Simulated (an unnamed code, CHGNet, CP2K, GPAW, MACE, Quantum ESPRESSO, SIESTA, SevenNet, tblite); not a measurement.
# tblite on BPO4 (I-4) (96 atoms): settings against a plane-wave reference

How do the settings of tblite change the result for BPO4 (I-4) (96 atoms)? A plane-wave run serves as the yardstick.

Main program and level: tblite 0.8.0; the method is named at each step.

The database entry behind the starting cell is an old determination (1934), so it need not match the best structure at ambient conditions.

## 1. The starting structure

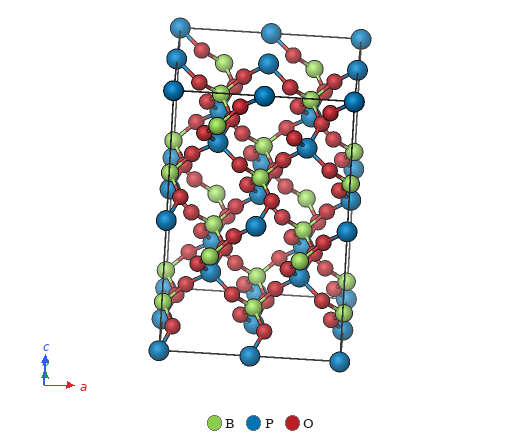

The cell as given, slightly off an axis (boron green, phosphorus blue, oxygen red). Bonds to atoms that aren't drawn are left out. Some periodic images of atoms are drawn too.

The cell holds 96 atoms: 16 B, 16 P and 64 O. Cell: a = 8.664 Å, b = 8.664 Å, c = 13.280 Å, α = 90.0°, β = 90.0°, γ = 90.0°. It derives from BPO4 (I-4), repeated 2×2×2. BPO4, space group I-4, structure from the Crystallography Open Database, 2 x 2 x 2 conventional cells; every coordinate displaced by a Gaussian of 0.01 Å. Then every atom was moved at random, 0.02 Å r.m.s. a Cartesian component.

The yardstick, on the same geometry:

```
method                                           : Kohn-Sham DFT, PBE, PAW, plane waves (unnamed code); cutoff 420 eV, Γ point, fermi-dirac smearing of 0.05 eV; PAW set soft_2
r.m.s. force component                           : 1.301 eV/Å
longest force                                    : 7.245 eV/Å
pressure                                         : 9.315 GPa
gap (highest filled to lowest empty level) : 7.163 eV
SCF cycles                                       : 8
time                                             : 6.8 s on 8 threads of Arm Neoverse V2, shared host
CPU time                                         : 48 s
```

## 2. GFN1-xTB

Method: GFN1-xTB tight binding, diagonalisation.

The input, run.py:

```python
import numpy as np
from ase.io import read
from tblite.ase import TBLite

atoms = read("structure.xyz")
atoms.calc = TBLite(method="GFN1-xTB", electronic_temperature=580, accuracy=1.0, max_iterations=250, mixer_damping=0.4, verbosity=1)
energy = atoms.get_potential_energy()
forces = atoms.get_forces()
print(f"energy {energy:.6f} eV")
print("forces (eV/A)")
for i, (a, f) in enumerate(zip(atoms, forces)):
    print(f"{i:4d} {a.symbol:2s} {f[0]:10.5f} {f[1]:10.5f} {f[2]:10.5f}")
stress = -atoms.get_stress(voigt=False) * 160.21766
print("stress (GPa, compression positive)")
for row in stress:
    print(" ".join(f"{x:10.4f}" for x in row))
print("charges (e)")
print(np.array2string(atoms.get_charges(), precision=4, suppress_small=True, max_line_width=110, threshold=100000))
```

The input, structure.xyz:

```xyz
96
Lattice="8.66400 0.00000 0.00000 0.00000 8.66400 0.00000 0.00000 0.00000 13.28000" Properties=species:S:1:pos:R:3 pbc="T T T"
B 0.01923 2.16141 1.67262
B 2.16635 8.63012 4.94547
P 8.65291 0.00182 13.25902
P 2.20854 2.15985 3.34696
O 0.55311 1.09860 0.86214
O 3.72708 3.22145 0.88073
O 1.10076 3.72283 5.74320
O 3.23973 0.58855 5.81930
O 2.79648 3.26217 4.19688
O 1.58439 1.00156 4.15983
O 3.30211 1.58413 2.48774
O 1.04462 2.81597 2.40434
B 0.00295 2.12840 8.28353
B 2.17657 0.01265 11.60194
P 8.65603 8.65326 6.63163
P 2.21201 2.20040 9.94752
O 0.57720 1.10509 7.46509
O 3.71088 3.18073 7.52724
O 1.13031 3.75541 12.37019
O 3.20837 0.62147 12.42649
O 2.80142 3.31103 10.77353
O 1.55337 1.03829 10.81696
O 3.31511 1.57052 9.11340
O 0.99731 2.74822 9.08259
B 8.65664 6.48717 1.68364
B 2.18619 4.32368 4.98093
P 8.64078 4.34846 13.27296
P 2.16834 6.49670 3.30486
O 0.57390 5.44220 0.85975
O 3.74909 7.56220 0.83186
O 1.08681 8.08689 5.81385
O 3.18125 4.93034 5.73683
O 2.76130 7.66946 4.19728
O 1.59452 5.41422 4.20617
O 3.29397 5.94203 2.48017
O 1.02339 7.11973 2.45189
B 0.00477 6.51619 8.29469
B 2.18610 4.36518 11.63076
P 0.00858 4.32845 6.63827
P 2.15205 6.47565 9.94778
O 0.60865 5.47218 7.49430
O 3.73141 7.55717 7.52259
O 1.08941 8.07935 12.40432
O 3.21764 4.91058 12.37908
O 2.76884 7.60491 10.83914
O 1.52980 5.34370 10.83143
O 3.28470 5.86778 9.12150
O 1.03448 7.09486 9.10742
B 4.34950 2.17657 1.67036
B 6.47911 8.66010 4.98279
P 4.34863 8.65490 13.27137
P 6.45988 2.19208 3.36210
O 4.94342 1.09478 0.88604
O 8.06731 3.23618 0.89401
O 5.45312 3.73210 5.78012
O 7.54790 0.61142 5.76644
[... 36 atom lines left out ...]
O 7.07771 7.64815 10.85042
O 5.87281 5.40270 10.84192
O 7.64962 5.89282 9.10317
O 5.36007 7.11505 9.08193
```

The run is started by

```bash
$ OMP_NUM_THREADS=1 python run.py > output.txt
```

Output:

```text
------------------------------------------------------------
  cycle        total energy    energy error   density error
------------------------------------------------------------
      1     -350.3015747813  -3.5196447E+02   1.0069624E+00
      2     -342.0675056474   8.2340691E+00   8.7890720E-01
      3     -341.7640859353   3.0341971E-01   6.2156491E-01
      4     -370.6634306191  -2.8899345E+01   1.1712335E-01
      5     -370.8654893267  -2.0205871E-01   3.3926010E-02
      6     -370.7360625824   1.2942674E-01   4.6527864E-02
      7     -370.8874285156  -1.5136593E-01   2.6613222E-02
      8     -370.9350092356  -4.7580720E-02   1.1409222E-02
      9     -370.9446776623  -9.6684267E-03   3.0779196E-03
     10     -370.9451225145  -4.4485217E-04   3.6289147E-04
     11     -370.9451136734   8.8411197E-06   4.4475304E-04
     12     -370.9451157030  -2.0296279E-06   4.2478521E-04
     13     -370.9451277698  -1.2066859E-05   4.1213332E-05
     14     -370.9451278547  -8.4878934E-08   1.0858894E-05
------------------------------------------------------------
energy -10093.931068 eV
forces (eV/A)
   0 B    -0.63511    0.25828   -0.21178
   1 B    -0.93717    1.11455    1.79787
   2 P    -1.31361   -0.38543    0.36874
   3 P    -2.83092    0.31141   -1.49012
   4 O     0.75822    0.35392   -0.30291
   5 O     0.30709    0.40266   -0.86333
   6 O     0.40748    0.03444    0.38265
   7 O    -4.21946    1.97635   -2.67055
   8 O     0.06581    0.54839   -0.20014
   9 O    -0.35061    1.50404   -0.85221
  10 O     0.20966   -0.80167   -0.10612
  11 O     2.66621   -1.12126    2.80452
  12 B     0.14014    0.50636    0.10201
  13 B    -0.30677    0.05424    0.20681
  14 P    -1.57484    1.13497    0.01810
  15 P    -2.71304   -1.15865   -0.06499
  16 O     0.62809    0.51656    0.27156
  17 O     0.21245    2.39739   -2.34181
  18 O    -1.57850   -0.44414    2.21831
  19 O     0.63228   -0.24651    0.66611
  20 O     0.06700    0.27115   -0.07443
  21 O     0.76378    1.42562   -1.41130
  22 O    -0.77766   -0.86138    0.69184
  23 O     2.79798   -0.11334    1.92845
[...]
88 O    -0.62681   -0.98209   -1.17638
  89 O    -1.11154   -0.30171    0.13983
  90 O    -0.08984   -0.62266    0.35870
  91 O    -0.83544    0.92667   -0.04526
  92 O     1.00717   -2.81825   -2.72594
  93 O     0.40871    0.74251   -1.24635
  94 O    -1.03355    0.02411    1.06030
  95 O     1.98200   -0.30181    1.87440
stress (GPa, compression positive)
   11.8464    -0.4993     0.2647
   -0.4993    11.3647     1.6355
    0.2647     1.6355    13.2875
charges (e)
[ 0.755   0.7614  0.5477  0.5453 -0.3185 -0.3176 -0.3337 -0.2935 -0.314  -0.3204 -0.3151 -0.3548  0.757
  0.7543  0.5497  0.5458 -0.3254 -0.3453 -0.3432 -0.3327 -0.3145 -0.3467 -0.3165 -0.3433  0.7582  0.7596
  0.5484  0.5473 -0.3281 -0.3323 -0.3248 -0.3095 -0.3313 -0.3161 -0.3078 -0.3206  0.76    0.7578  0.5483
  0.5466 -0.3365 -0.3389 -0.3235 -0.3418 -0.3347 -0.3317 -0.3235 -0.3192  0.7591  0.7574  0.5489  0.5466
 -0.3362 -0.3355 -0.3391 -0.3407 -0.3068 -0.3232 -0.3467 -0.3182  0.7592  0.7578  0.5475  0.5478 -0.3432
 -0.3215 -0.3171 -0.3327 -0.3237 -0.349  -0.3243 -0.3181  0.7617  0.758   0.5467  0.5473 -0.2977 -0.3501
 -0.3461 -0.3342 -0.3218 -0.3325 -0.3098 -0.3154  0.7568  0.7581  0.5451  0.5459 -0.3217 -0.3255 -0.3198
 -0.316  -0.3112 -0.3219 -0.3037 -0.3271]
```

Banners, paths, timers and routine set-up lines are dropped from the logs unmarked, and long logs keep their key lines alone; longer cuts are marked.

Numbers from this run, and their distance from the reference:

- r.m.s. force component: 1.217 eV/Å
- r.m.s. difference of force components: 207.8 meV/Å
- longest difference of force vectors: 864 meV/Å
- force difference over r.m.s. force: 15.98 %
- slope of forces against the reference's: 0.9251
- correlation of force components: 0.9886
- pressure: 12.17 GPa
- pressure difference: 2.851 GPa

Length of the force difference by element (eV/Å):

```csv
element,atoms,mean,most
B,16,0.16,0.33
O,64,0.37,0.59
P,16,0.38,0.86
```

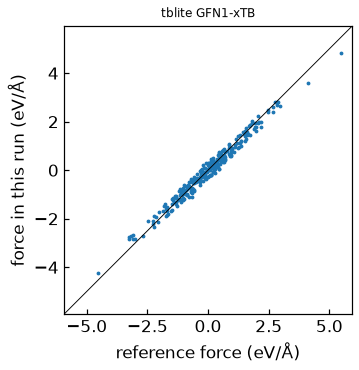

Force components against those of the reference; the line marks equality.

Local excerpt of 9 atoms (numbers count through the whole input) about O19, picked at random; x, y, z are measured from there.

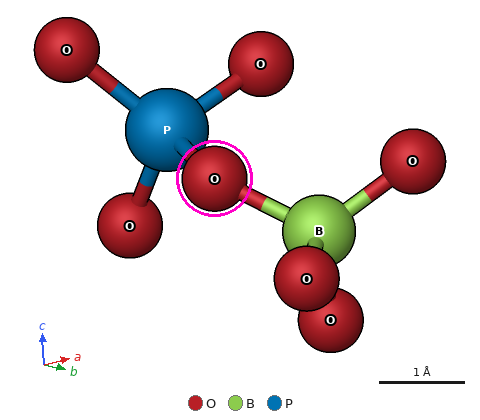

The atoms of the table, within 2.6 Å (arrows a, b, c point along x, y, z); some may hide others; the central atom is ringed.

| atom | x | y | z | distance (Å) | bonds | Mulliken charge (e) | Fx | Fy | Fz (eV/Å) |
| --- | --- | --- | --- | --- | --- | --- | --- | --- | --- |
| O19 | 0.00 | 0.00 | 0.00 | 0.00 | 2 | -0.34 | -1.58 | -0.44 | 2.22 |
| B38 | 1.06 | 0.61 | -0.74 | 1.43 | 4 | 0.76 | -0.49 | -0.95 | -0.75 |
| P27 | -1.15 | 0.59 | 0.90 | 1.58 | 4 | 0.55 | 1.79 | -1.91 | -0.12 |
| O46 | 0.40 | 1.59 | -1.54 | 2.25 | 2 | -0.33 | 0.29 | 1.92 | -1.83 |
| O21 | 1.67 | -0.44 | -1.60 | 2.35 | 2 | -0.31 | 0.07 | 0.27 | -0.07 |
| O44 | 2.09 | 1.16 | 0.01 | 2.39 | 2 | -0.34 | 2.41 | 0.32 | 2.47 |
| O29 | -0.56 | 1.69 | 1.77 | 2.51 | 2 | -0.33 | 0.46 | 0.59 | 0.15 |
| O92 | -2.23 | 1.17 | 0.03 | 2.52 | 2 | -0.32 | -0.84 | 0.93 | -0.05 |
| O54 | -1.73 | -0.52 | 1.80 | 2.55 | 2 | -0.34 | -0.27 | 0.41 | -1.49 |

Atoms are counted from 1 here, from 0 in the log.

Forces lie 16 % from the reference's.

## 3. IPEA1-xTB

Method: IPEA1-xTB tight binding, diagonalisation.

Changes to run.py since step 2:

```diff
@@ -5,3 +5,3 @@
 atoms = read("structure.xyz")
-atoms.calc = TBLite(method="GFN1-xTB", electronic_temperature=580, accuracy=1.0, max_iterations=250, mixer_damping=0.4, verbosity=1)
+atoms.calc = TBLite(method="IPEA1-xTB", electronic_temperature=580, accuracy=1.0, max_iterations=250, mixer_damping=0.4, verbosity=1)
 energy = atoms.get_potential_energy()
```

structure.xyz is that of step 2.

Output:

```text
------------------------------------------------------------
  cycle        total energy    energy error   density error
------------------------------------------------------------
      1     -363.4757603454  -3.6553130E+02   7.6537938E-01
      2     -357.7944368561   5.6813235E+00   6.3467050E-01
      3     -355.9316672345   1.8627696E+00   4.7407742E-01
      4     -375.6484414658  -1.9716774E+01   5.8992550E-02
      5     -375.8336489277  -1.8520746E-01   2.1172558E-02
      6     -375.8566115016  -2.2962574E-02   1.4670522E-02
      7     -375.8675623887  -1.0950887E-02   5.4965112E-03
      8     -375.8707100732  -3.1476845E-03   3.0189154E-03
      9     -375.8715338842  -8.2381102E-04   1.0821069E-03
     10     -375.8716363677  -1.0248348E-04   1.0675881E-04
     11     -375.8716378415  -1.4737664E-06   3.6860426E-05
     12     -375.8716376598   1.8170948E-07   4.9267976E-05
     13     -375.8716379282  -2.6848153E-07   1.2225198E-05
------------------------------------------------------------
energy -10227.988235 eV
forces (eV/A)
   0 B    -0.85640    0.29583   -0.37058
   1 B    -0.99710    1.58725    2.52735
   2 P    -1.42059   -0.54375    0.42849
   3 P    -2.59767    0.16017   -1.23177
   4 O     0.77055    1.40846    0.38630
   5 O     0.29295   -0.69500   -0.27984
   6 O     1.38534    0.00797   -0.17300
   7 O    -5.69751    1.88784   -3.66660
   8 O    -0.05073    1.62449    0.42903
   9 O    -0.48761    0.68570   -0.44056
  10 O     1.25887   -0.84875   -0.84138
  11 O     1.77005   -1.09740    2.24353
  12 B     0.06873    0.60300   -0.03048
  13 B    -0.40540   -0.11935    0.45353
  14 P    -1.51867    0.85184    0.10775
  15 P    -2.48466   -1.00687   -0.16912
  16 O     0.71087    1.66000    0.99471
  17 O     0.25181    1.44748   -1.75113
  18 O    -0.69910   -0.51824    1.67756
  19 O    -0.43058   -0.22459   -0.04752
  20 O    -0.10838    1.46205    0.72015
  21 O     0.71477    0.56964   -0.91694
  22 O     0.09151   -0.94461    0.12409
  23 O     2.01513   -0.08124    1.51207
[...]
88 O    -0.71274   -0.04062   -0.55998
  89 O    -1.22725   -1.26893    0.73824
  90 O     0.94834   -0.66431   -0.29419
  91 O    -1.76935    0.91513   -0.72222
  92 O     1.17538   -2.25192   -2.44156
  93 O     0.41432   -0.20195   -0.67787
  94 O    -0.07332    0.09586    0.44953
  95 O     1.05864   -0.23164    1.35379
stress (GPa, compression positive)
    9.0187    -0.4319     0.3334
   -0.4319     8.5093     1.7435
    0.3334     1.7435     8.8395
charges (e)
[ 0.2075  0.2169  0.4609  0.4631 -0.1684 -0.161  -0.1728 -0.1449 -0.1555 -0.168  -0.1628 -0.1864  0.2109
  0.2103  0.4628  0.4604 -0.1674 -0.1822 -0.1849 -0.1735 -0.1604 -0.1841 -0.1631 -0.1828  0.2141  0.2147
  0.4621  0.4661 -0.1707 -0.1723 -0.1667 -0.155  -0.1708 -0.1622 -0.1543 -0.1647  0.2162  0.2093  0.4603
  0.4634 -0.1748 -0.1772 -0.1684 -0.1817 -0.1753 -0.1705 -0.1657 -0.1627  0.2142  0.2081  0.462   0.4635
 -0.1758 -0.1757 -0.1773 -0.1779 -0.155  -0.1688 -0.1885 -0.1609  0.2098  0.2109  0.4626  0.4613 -0.1798
 -0.1701 -0.1625 -0.1743 -0.1691 -0.1851 -0.1716 -0.1649  0.2194  0.2124  0.4678  0.4654 -0.1463 -0.1843
 -0.1819 -0.1769 -0.1666 -0.1717 -0.1586 -0.1608  0.2116  0.2145  0.4629  0.4681 -0.1644 -0.1678 -0.163
 -0.16   -0.1592 -0.1618 -0.1514 -0.1706]
```

Against the reference:

```
r.m.s. force component                  : 1.167 eV/Å
r.m.s. difference of force components   : 550.8 meV/Å
longest difference of force vectors     : 1453 meV/Å
force difference over r.m.s. force      : 42.35 %
slope of forces against the reference's : 0.8129
correlation of force components         : 0.9059
pressure                                : 8.789 GPa
pressure difference                     : -0.5261 GPa
```

Against the first run (16 %), the force difference from the reference is 42 %.

## 4. All runs compared

Differences are against the plane-wave reference, forces as r.m.s. over components; share is that over the reference's r.m.s. force, slope the least-squares factor from reference forces to these. Total energies of different programs have different zeros and aren't compared.

```
             run  Δ force, r.m.s. (meV/Å)  share (%)  slope  Δ pressure (GPa)  cores  CPU time  memory (GiB)
       reference                        -          -      -                 -      8      48 s           1.3
 tblite GFN1-xTB                      208       16.0  0.925              2.85      1         -             -
tblite IPEA1-xTB                      551       42.4  0.813            -0.526      1         -             -
```

CPU time is summed over cores on a shared host, where runs went side by side, so it is rough. Memory under MPI is the largest rank's times the ranks.

Mean charges by element (e), by run and scheme:

```
             run    scheme      B      P      O
       reference    Löwdin  +0.62  +2.25  -0.59
 tblite GFN1-xTB  Mulliken  +0.76  +0.55  -0.33
tblite IPEA1-xTB  Mulliken  +0.21  +0.46  -0.17
```

The reference's Löwdin charges lack the electrons that the projection spills, 0.082 e an atom on average.

A second geometry, displaced anew (every atom was moved at random, 0.08 Å r.m.s. a Cartesian component), gives an energy difference that all programs can be tested on. The reference puts it at 372.7 meV/atom.

```csv
run,energy less the first geometry's (meV/atom),error (meV/atom),force share at the second geometry (%)
tblite GFN1-xTB,348.9,-23.7,8.05
tblite IPEA1-xTB,373.6,0.914,16.2
```

## 5. What came out

```yaml
nearest_in_forces: tblite GFN1-xTB, 16 %
```

Tight binding differs by 16 % (tblite GFN1-xTB) to 42 % (tblite IPEA1-xTB); it is another model, with fitted parameters of its own, and the xTB methods hold dispersion. IPEA1-xTB was fitted to ionisation energies and electron affinities, not to forces or charges. Of the electronic-structure runs, tblite GFN1-xTB comes nearest, at 16 %; its pressure misses by +2.9 GPa. Charges hang on model, scheme and program or settings: among these rows the mean for P runs from +0.46 to +2.25 e. The energy difference between the two geometries, 373 meV/atom in the reference, is met best by tblite IPEA1-xTB (+0.914) and worst by tblite GFN1-xTB (-23.7). Periodic xTB results under one method name differ between programs and library versions. The published positions, changed by the recipe (random displacements or longer bonds to H), lie far from the minimum at this level of theory. The reference's pressure of 9.3 GPa belongs to a cell and atoms that aren't relaxed at this level. The electronic-structure runs sample only Γ, in a cell whose shortest periodic width is 9 Å.

[Also dropped from logs without a mark: logging warnings of Python, and SIESTA's first energy breakdown and zero terms.]

[Logs are printed without paths, hosts, clocks, repeated set-up lines and the standing remarks that a program may print on its own settings, such as how far it seeks lower states.]

[Hosts, paths, dates, database ids (printed as entryN), source tags and the programs' standing remarks are cut or masked in the printed files.]

[This study's Quantum ESPRESSO runs used version 7.5.]
